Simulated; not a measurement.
# TiP: what a guessed cell relaxes into, part 2 of 3

Aim: relax a trial structure of TiP and see where it ends.

DFT PBE, scalar-relativistic, plane waves, PAW. Earlier steps stand in the parts before.

## 3. Rough relaxation on the coarse mesh

Contents of input.yaml:

```yaml
crystal:
  lattice:
    - [3.25416369, 0.0, 0.0]
    - [-1.62708184, 2.8181884, 0.0]
    - [0.0, 0.0, 20.0]
  atoms:
    - { symbol: Ti, position: [0.66666667, 0.33333333, 0.44126397] }
    - { symbol: Ti, position: [0.33333333, 0.66666667, 0.55873603] }
    - { symbol: P, position: [0.0, 0.0, 0.36059737] }
    - { symbol: P, position: [0.0, 0.0, 0.63940263] }
  periodic: [true, true, false]
basis:
  ecutwfc: 420
kpoints:
  mp_grid: { grid: [6, 6, 1] }
hamiltonian:
  xc: pbe
scf:
  occupations: { method: gaussian, width: 0.1 }
  lower_state_search: "off"
output:
  forces: true
  stress: true
  eigenvalues: true
relax:
  adjacent_minimum: "off"
  f_tol: 0.04
  max_steps: 70
  cell: { stress_2d_tol: 0.16 }
```

The run is started by

```bash
> dft run input.yaml --threads 1 --pin off --max-ram 2048MiB --backend cpu --events-out ev --progress --plain --runs-dir out
```

What it wrote:

```text
Warning: crystal.periodic: the lattice vector that does not repeat stood 0.000° off the slab's normal, 20.000 Å along it as the deck builds it. The run solves the slab on a vector along the normal, 34.952 Å long, with every atom where it was (on the deck's vector they left 14.42 Å outside them, and the widest stretch free of ions among them is 2.35 Å). A fractional position that the run reports is one of the run's cell, which starts as this one, and not of the deck's: it goes into a deck with that cell's vectors. The slab on that cell runs as it stands in a deck that lists each atom with its symbol and moment, types crystal.periodic and leaves out crystal.checkpoint, crystal.saddle_side, crystal.structure_sha256, crystal.space_group, crystal.setting, crystal.reduce_to_primitive, crystal.supercell, crystal.defects and each atom's wyckoff. Where those keys changed the vectors of the plane, lay the indices of each lattice_plane and lattice_line anew on these rows. Along the normal they count this vector already. An outside_sphere can name other atoms there (type this run's as sites). In the order of the run's atom list the slab is: crystal.lattice: [[3.25416369, 0.0, 0.0], [-1.62708184, 2.8181884, 0.0], [0.0, -0.0, 34.9522104]]; position: [0.66666667, 0.33333333, 0.2524956018232255]; position: [0.33333333, 0.66666667, 0.3197142747801725]; position: [0.0, 0.0, 0.20633737659120985]; position: [0.0, 0.0, 0.36587250001218813];
Warning: the atoms were moved onto the symmetric positions of the space group found under crystal.symmetry.tolerance 1.0e-5 (fractional; no operation is sought that the atoms, as they stand in a round, miss by more than twice it, and no atom is moved by as much as it), and the run uses the moved positions. Before a round's move an operation carried an atom to 3.25e-8 Å from where it should land, the largest such distance. Atom 0 (counting from 0) moved farthest, by 1.88e-8 Å; the longest move in fractions of the cell, of whichever atom, is 4.7e-4 of the tolerance, in 1 round. To run the atoms as typed, lower crystal.symmetry.tolerance until the operations that they miss are no longer found, or set crystal.symmetry.detect: false (a key that needs symmetry detection or time reversal refuses this as the deck is read). The cell that the run holds for the slab and the positions used, fractions of it, in the order of the run's atom list, to be typed as slab_cell_height_set says: crystal.lattice: [[3.2541636763670807, -2.8867513495554034e-9, 0.0], [-1.6270818356835404, 2.81818841324983, 0.0], [0.0, 0.0, 34.9522104]]; position: [0.6666666666666666, 0.3333333333333333, 0.2524956018232255]; position: [0.3333333333333333, 0.6666666666666666, 0.3197142747801725]; position: [0.0, 0.0, 0.20633737659120985]; position: [0.0, 0.0, 0.36587250001218813]; The lattice was moved too: crystal.lattice misses the space group found at crystal.symmetry.tolerance 1.0e-5 in a digit that the deck types, which is why this is a warning: making the lattice exact moves one of its numbers by a whole unit of that number's last typed decimal, or more. The operation that it misses by the most changes a squared length by the fraction 1.63e-8. The run uses the lattice that is a stretch of the typed one, with no rotation, onto the one that keeps every operation to a double's rounding (on a very oblique basis the stretch itself rounds by more); the deck's lattice vector that moved farthest moved by 1.39e-8 Å. To run the lattice as typed, set crystal.symmetry.tolerance under 3.54e-9, the least fraction by which an operation that the lattice misses changes a squared length (the same key also sets how far an atom may lie from its image, so lowering it can lose operations that the atoms keep only within it), or set crystal.symmetry.detect: false, as for the atoms. crystal.lattice made exact, in Å and degrees: [[3.2541636763670807, -2.8867513495554034e-9, 0.0], [-1.6270818356835404, 2.81818841324983, 0.0], [0.0, 0.0, 34.9522104]]. It is of the cell that the run set for the slab: pasted over the deck's crystal.lattice together with the atoms' positions on it (this notice's atoms.positions_frac where the atoms moved, else slab_cell_height_set's deck.positions_frac) it runs the same cell (given as lengths and angles, that cell in the form's own orientation, a rigid turn of the misfit's size from the one run here, for which a checkpoint.post_process_only pass over this run's state can be refused: where this run relaxes nothing, give such a pass this deck's own crystal.lattice, as typed; behind a relaxation, as crystal.lattice, the state's own cell, identity.cell in its checkpoint.json), and a matrix so pasted ends this notice, except on a very skew basis of the lattice, where the rounding of the pasted numbers themselves can read as a misfit: the cell is then moved again, and that move is told again. The lattice as run is in this notice's lattice.as_run_ang field (Run.prep()["deck_notices"] in Python, the deck_notice line of an events file, deck_notices of dft run --dry-run=json, or deck_notices in record.json in the deck's checkpoint.write directory).
Warning: RAYON_NUM_THREADS=1 ignored (pool sized by the plan → 1); use --threads N
crystal.periodic: the lattice vector that does not repeat stood 0.000° off the slab's normal, 20.000 Å along it as the deck builds it. The run solves the slab on a vector along the normal, 34.952 Å long, with every atom where it was (on the deck's vector they left 14.42 Å outside them, and the widest stretch free of ions among them is 2.35 Å). A fractional position that the run reports is one of the run's cell, which starts as this one, and not of the deck's: it goes into a deck with that cell's vectors. The slab on that cell runs as it stands in a deck that lists each atom with its symbol and moment, types crystal.periodic and leaves out crystal.checkpoint, crystal.saddle_side, crystal.structure_sha256, crystal.space_group, crystal.setting, crystal.reduce_to_primitive, crystal.supercell, crystal.defects and each atom's wyckoff. Where those keys changed the vectors of the plane, lay the indices of each lattice_plane and lattice_line anew on these rows. Along the normal they count this vector already. An outside_sphere can name other atoms there (type this run's as sites). In the order of the run's atom list the slab is: crystal.lattice: [[3.25416369, 0.0, 0.0], [-1.62708184, 2.8181884, 0.0], [0.0, -0.0, 34.9522104]]; position: [0.66666667, 0.33333333, 0.2524956018232255]; position: [0.33333333, 0.66666667, 0.3197142747801725]; position: [0.0, 0.0, 0.20633737659120985]; position: [0.0, 0.0, 0.36587250001218813];
Engine: dft, aarch64-unknown-linux-gnu
Pseudopotentials: kind: paw
Pseudopotential: Ti, paw, valence charge 12, recommended cutoff 420 eV (normal), Ti.paw
Pseudopotential: P, paw, valence charge 5, recommended cutoff 420 eV (normal), P.paw
Functional definition: PBE
  parameter kappa = 0.804
  parameter beta = 0.06672455060314922
  exchange = pbe_x(kappa = kappa, mu = beta*pi^2/3)
  correlation = pbe_c(beta = beta)
Crystal: 4 atoms, lattice volume = 320.541 Å³
Basis set: ecut = 420 eV, 6405 PW (Γ), exchange–correlation on 48×48×480 points (8 copies of the dense FFT grid, shifted against one another)
Bands: 21, of which v1, the nominal top of the filled ones, is band 17 counted from 1 (16 counted from 0)
Symmetry: 12 space group operations
Space group: P-3m1 (ITA 164), of the structure as read, at distance tolerance 6.8e-5 Å
k-points: 7 of 36
Non-local potential: Ti, projectors of the file, l = 0: 3, l = 1: 2, l = 2: 3, l = 3: 1
Non-local potential: P, projectors of the file, l = 0: 2, l = 1: 2, l = 2: 2
PAW form: soft (Blöchl's): semilocal exchange-correlation on the pseudo side does not see the compensation charge
PAW one-centre angular grid: Ti, 590 points (default); XC on 64 Gauss nodes
PAW one-centre angular grid: P, 110 points (default); XC on 64 Gauss nodes
Initial density: superposition of atomic densities (neutral atoms: chi_scale 0, normalization atom), corrected by the library's trained network
Initial wavefunctions: pseudopotential atomic-orbital guess
Functional: x = pbe(κ = 0.804, μ = 0.2195149727645171), c = pbe(β = 0.06672455060314922)
SCF iter   1: F=—  HF=-6510.332604 eV  |F-HF|=—  |Δ(HF+E_count)|=         —  Δρ=5.18e-3  dr2=1.50e-1  ethr=1.77e-3  ⟨swp⟩=9.1  Hψ=976  notcnv=0
preconditioner: auto → LDOS  [metal: Δε(μ)=0.042 eV  Ē_g=4.470 eV  σ=0.100 eV  W_gap=0.23  n_scr=20 (ndim 8)  ℏωp=8.8 eV  f_vac=0.725  D(μ)=9.07/eV (n_scr^D=54)  β→1.0]
SCF iter   2: F=—  HF=-6510.324666 eV  |F-HF|=—  |Δ(HF+E_count)|=   7.94e-3  Δρ=3.49e-3  dr2=5.55e-2  ethr=4.41e-4  ⟨swp⟩=3.9  Hψ=407  notcnv=0
SCF iter   3: F=—  HF=-6510.315015 eV  |F-HF|=—  |Δ(HF+E_count)|=   9.65e-3  Δρ=1.05e-3  dr2=9.12e-3  ethr=1.63e-4  ⟨swp⟩=2.9  Hψ=317  notcnv=0
SCF iter   4: F=—  HF=-6510.314328 eV  |F-HF|=—  |Δ(HF+E_count)|=   6.88e-4  Δρ=4.14e-4  dr2=1.45e-3  ethr=2.68e-5  ⟨swp⟩=2.9  Hψ=266  notcnv=0
SCF iter   5: F=—  HF=-6510.314422 eV  |F-HF|=—  |Δ(HF+E_count)|=   9.39e-5  Δρ=1.63e-4  dr2=1.67e-4  ethr=4.26e-6  ⟨swp⟩=2.4  Hψ=236  notcnv=0
SCF iter   6: F=—  HF=-6510.314488 eV  |F-HF|=—  |Δ(HF+E_count)|=   6.63e-5  Δρ=4.33e-5  dr2=1.76e-5  ethr=4.90e-7  ⟨swp⟩=3.1  Hψ=257  notcnv=0
SCF iter   7: F=—  HF=-6510.314449 eV  |F-HF|=—  |Δ(HF+E_count)|=   3.85e-5  Δρ=1.76e-5  dr2=3.33e-6  ethr=5.18e-8  ⟨swp⟩=2.6  Hψ=251  notcnv=0
SCF iter   8: F=—  HF=-6510.314450 eV  |F-HF|=—  |Δ(HF+E_count)|=   9.28e-7  Δρ=6.27e-6  dr2=1.83e-7  ethr=9.80e-9  ⟨swp⟩=2.3  Hψ=193  notcnv=0
SCF iter   9: F=-6510.314451 eV  HF=-6510.314451 eV  |F-HF|=3.97e-8  |Δ(HF+E_count)|=   8.12e-7  Δρ=1.59e-6  dr2=2.42e-8  ethr=2.94e-10  ⟨swp⟩=9.6  Hψ=814  notcnv=0
SCF 1 converged in 9 iterations: F = -6510.314451 eV  dr2 = 2.42e-8
relax step   1: F+E_penalty+E_count = -6510.31445108 eV  Δ(F+E_penalty+E_count) = +0.000e0 eV  max|allowed force component| = 9.227e-1 eV/Å  Δτ_max = 0.0000 Å  P = -2.187 N/m  Ω = 320.541 Å³  fix = [c, alpha, beta]  reactions: c -0.000 N/m  (9 SCF iters, dr2 threshold 1.00e-7 eV, accepted)
[... from here on, the SCF cycles and remarks between the steps are left out ...]
relax step   2: F+E_penalty+E_count = -6510.48395070 eV  Δ(F+E_penalty+E_count) = -1.695e-1 eV  max|allowed force component| = 9.294e-1 eV/Å  Δτ_max = 0.1933 Å  P = +2.190 N/m  Ω = 323.957 Å³  energy of the carried Pulay correction = -8.538e-5 eV  fix = [c, alpha, beta]  reactions: c +0.000 N/m  (8 SCF iters, dr2 threshold 4.00e-7 eV, accepted)
relax step   3: F+E_penalty+E_count = -6510.78392645 eV  Δ(F+E_penalty+E_count) = -3.000e-1 eV  max|allowed force component| = 8.429e-1 eV/Å  Δτ_max = 0.1952 Å  P = +5.828 N/m  Ω = 336.208 Å³  energy of the carried Pulay correction = -3.843e-4 eV  fix = [c, alpha, beta]  reactions: c +0.000 N/m  (7 SCF iters, dr2 threshold 4.00e-7 eV, accepted)
relax step   4: F+E_penalty+E_count = -6510.88550760 eV  Δ(F+E_penalty+E_count) = -1.016e-1 eV  max|allowed force component| = 1.180e0 eV/Å  Δτ_max = 0.1971 Å  P = +7.024 N/m  Ω = 362.113 Å³  energy of the carried Pulay correction = -9.812e-4 eV  fix = [c, alpha, beta]  reactions: c +0.000 N/m  (7 SCF iters, dr2 threshold 4.00e-7 eV, accepted)
relax step   5: F+E_penalty+E_count = -6511.05702051 eV  Δ(F+E_penalty+E_count) = -1.715e-1 eV  max|allowed force component| = 4.305e-2 eV/Å  Δτ_max = 0.0230 Å  P = -0.411 N/m  Ω = 387.425 Å³  energy of the carried Pulay correction = -1.523e-3 eV  fix = [c, alpha, beta]  reactions: c -0.000 N/m  (7 SCF iters, dr2 threshold 4.00e-7 eV, accepted)
relax step   6: F+E_penalty+E_count = -6511.06067315 eV  Δ(F+E_penalty+E_count) = -3.653e-3 eV  max|allowed force component| = 3.654e-2 eV/Å  Δτ_max = 0.0265 Å  P = -0.166 N/m  Ω = 384.692 Å³  energy of the carried Pulay correction = -1.466e-3 eV  fix = [c, alpha, beta]  reactions: c -0.000 N/m  (6 SCF iters, dr2 threshold 1.74e-7 eV, accepted)
relax step   7: F+E_penalty+E_count = -6511.06175034 eV  Δ(F+E_penalty+E_count) = -1.077e-3 eV  max|allowed force component| = 1.254e-2 eV/Å  Δτ_max = 0.0202 Å  P = -0.048 N/m  Ω = 382.372 Å³  energy of the carried Pulay correction = -1.418e-3 eV  fix = [c, alpha, beta]  reactions: c -0.000 N/m  (7 SCF iters, dr2 threshold 2.84e-8 eV, accepted)
relax step   8: F+E_penalty+E_count = -6511.07258819 eV  Δ(F+E_penalty+E_count) = -1.084e-2 eV  max|allowed force component| = 1.126e-2 eV/Å  Δτ_max = 0.0000 Å  P = +0.243 N/m  Ω = 382.372 Å³  fix = [c, alpha, beta]  reactions: c +0.000 N/m  stress off target by 2.43e-1 N/m on what of the cell is left free  SCF on the basis re-selected at this cell (its energy is not comparable with the rows above)  (8 SCF iters)
relax step   9: F+E_penalty+E_count = -6511.07301854 eV  Δ(F+E_penalty+E_count) = -4.304e-4 eV  max|allowed force component| = 1.773e-3 eV/Å  Δτ_max = 0.0104 Å  P = +0.047 N/m  Ω = 384.339 Å³  energy of the carried Pulay correction = -4.023e-5 eV  fix = [c, alpha, beta]  reactions: c +0.000 N/m  (6 SCF iters, dr2 threshold 6.08e-8 eV, accepted)
relax step  10: F+E_penalty+E_count = -6511.07305471 eV  Δ(F+E_penalty+E_count) = -3.616e-5 eV  max|allowed force component| = 1.762e-3 eV/Å  Δτ_max = 0.0000 Å  P = +0.046 N/m  Ω = 384.339 Å³  fix = [c, alpha, beta]  reactions: c +0.000 N/m  stress off target by 4.63e-2 N/m on what of the cell is left free  SCF on the basis re-selected at this cell (its energy is not comparable with the rows above)  (5 SCF iters)
basis re-selected at this cell: Δ(F+E_penalty+E_count) = -3.616e-5 eV, ΔP = -0.001 N/m vs the last step (what re-selecting the basis moved, of the pressure what is left beyond the Pulay correction that the steps carried, after the strain that the cell walked since its last selection, with what the two solves' SCF thresholds leave and, on support functions, any second-order correction that the steps lacked; it is no measure of the basis error at this ecutwfc). This SCF's stress stands 4.63e-2 N/m from its target on what of the cell is left free (relax.cell.stress_2d_tol is 1.60e-1 N/m) and its largest allowed force component is 1.76e-3 eV/Å (relax.f_tol is 4.00e-2 eV/Å): within both
SCF converged after 5 iterations
Free energy (F): -6511.073055 eV
Harris-Foulkes:  -6511.073055 eV  (|F-HF|=7.49e-8)
Internal energy: -6511.043432 eV  (E = F + TS)
E sigma→0 (E₀):  -6511.058243 eV
Entropy (-TS):   -0.029622 eV (-7.406 meV/atom)
Fermi energy:    -5.231838 eV
--- Per-component energies (eV) ---
  E_band       = -868.772008
  E_kinetic    = 683.835558
  E_local      = -67746.547168  (includes V_loc(G=0)·N_el)
  E_nonlocal   = 85.547908
  E_hartree    = 33414.467180
  E_xc         = -316.074514
  E_vxc        = -362.796025  (∫ρ·V_xc dr)
  E_paw        = -3234.577876  (= ΣΔE_a)
  E_vpaw       = -357.745570  (= ΣTr[D̂ρ^β])
  E_aug_tail   = 0.000247  (compensation charges beyond the density's cutoff)
  E_ewald      = 30602.305234
  E_smearing   = -0.029622  (= −TS)
  E_closure    = 0.000000  (closes the sum)
  Σ components = -6511.073055   (vs F -6511.073055, Δ=0.00e0)
--- Forces (eV/Å), atoms counted from 1 ---
  atom   1  Ti     0.00000000    -0.00000000    -0.00073207
  atom   2  Ti    -0.00000000     0.00000000     0.00073207
  atom   3  P      0.00000000    -0.00000000    -0.00176176
  atom   4  P     -0.00000000     0.00000000     0.00176176
  max |Σ_I F_I| component: 1.20e-16 eV/Å
--- 2D stress c σ (N/m, compression-positive) ---
        0.046264       0.000000       0.000000
        0.000000       0.046264       0.000000
        0.000000       0.000000       0.000000
  P = ½ c Tr σ = 0.0463 N/m
--- Band table (eV; the first three rows and the last of 7) ---
  k-point 0: bands = ["-62.0833", "-62.0401", "-38.4983", "-38.3256", "-38.3256", "-38.3092", "-38.2635", "-38.2635", "-15.7303", "-15.4444", "-9.1874", "-8.1646", "-6.9095", "-6.9095", "-6.6283", "-6.6283", "-4.8385", "-4.3471", "-4.3471", "-3.9393", "-3.9393"]
  k-point 1: bands = ["-62.0791", "-62.0410", "-38.4898", "-38.3734", "-38.3344", "-38.2906", "-38.2786", "-38.2646", "-15.4399", "-15.2048", "-8.9018", "-7.8308", "-7.4669", "-7.2734", "-6.8454", "-6.4710", "-5.0730", "-4.6889", "-4.4956", "-3.7174", "-3.6115"]
  k-point 2: bands = ["-62.0693", "-62.0443", "-38.4759", "-38.4302", "-38.3511", "-38.3105", "-38.2870", "-38.2678", "-14.7728", "-14.6476", "-8.7512", "-8.4113", "-7.7352", "-6.9458", "-6.7325", "-6.3935", "-5.7399", "-5.0742", "-4.4152", "-4.1401", "-3.4166"]
  k-point 6: bands = ["-62.0543", "-62.0543", "-38.4493", "-38.4493", "-38.4108", "-38.3054", "-38.2879", "-38.2879", "-14.2158", "-14.1409", "-8.3208", "-8.3208", "-7.6193", "-7.6193", "-7.4673", "-6.0966", "-5.7640", "-5.7640", "-5.0513", "-3.6682", "-3.6682"]
--- Relaxed structure (8 steps of the walk, 8 accepted, 2 SCFs on fresh bases) ---
  F+E_penalty+E_count = -6511.07305471 eV   max|allowed force component| = 1.762e-3 eV/Å   (the final SCF, on the basis selected at the relaxed cell)
  cell:  # Å, volume = 384.3388 Å³
    - [3.5633172362999814, -3.1609998238047597e-9, -1.8376177375086435e-81]
    - [-1.7816586154124845, 3.085923249959241, -1.7703955948372879e-81]
    - [-1.9737422047608536e-80, -3.335250396210371e-80, 34.9522104]
  atoms:
    - { symbol: Ti, position: [0.6666666666666666, 0.33333333333333337, 0.2550345863091951] }
    - { symbol: Ti, position: [0.33333333333333337, 0.6666666666666667, 0.31717529029420294] }
    - { symbol: P, position: [-6.137105024449809e-18, -6.13710501187699e-18, 0.221777093303768] }
    - { symbol: P, position: [6.13710502444981e-18, 6.13710501187699e-18, 0.35043278329963007] }
```

It took 97 s on 1 thread of Arm Neoverse N1, shared host; peak memory 0.52 GiB.

Relaxation path:

```tsv
step	energy from step 1 (eV/cell)	largest force component (eV/Å)	area (Å²)
1	0.0000	0.9227	9.171
2	-0.1695	0.9294	9.269
3	-0.4695	0.8429	9.619
4	-0.5711	1.1804	10.360
5	-0.7426	0.0430	11.084
6	-0.7462	0.0365	11.006
7	-0.7473	0.0125	10.940
8	-0.7581	0.0113	10.940
9	-0.7586	0.0018	10.996
10	-0.7586	0.0018	10.996
```

Step 1 is the start. The plane-wave basis is chosen anew at steps 8, 10, where the geometry repeats and the energy can jump. The program itself set the box along c to 35.0 Å, to cut off the images.

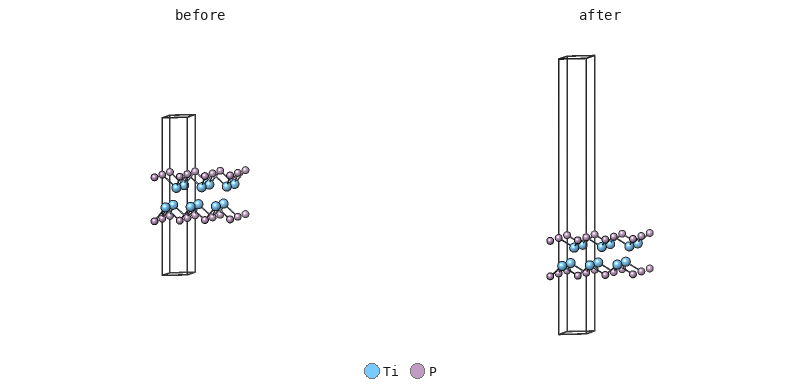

The sheet before (left) and after (right) the relaxation, at one scale.

```tsv
	before	after
a (Å)	3.254	3.563
b (Å)	3.254	3.563
γ (°)	120.0	120.0
area (Å²/atom)	2.29	2.75
thickness between outermost nuclei (Å)	5.58	4.50
shortest distance (Å)	2.476	2.363
layer group	p-3m1 (No. 72)	p-3m1 (No. 72)
```

[end of part 2 of 3]
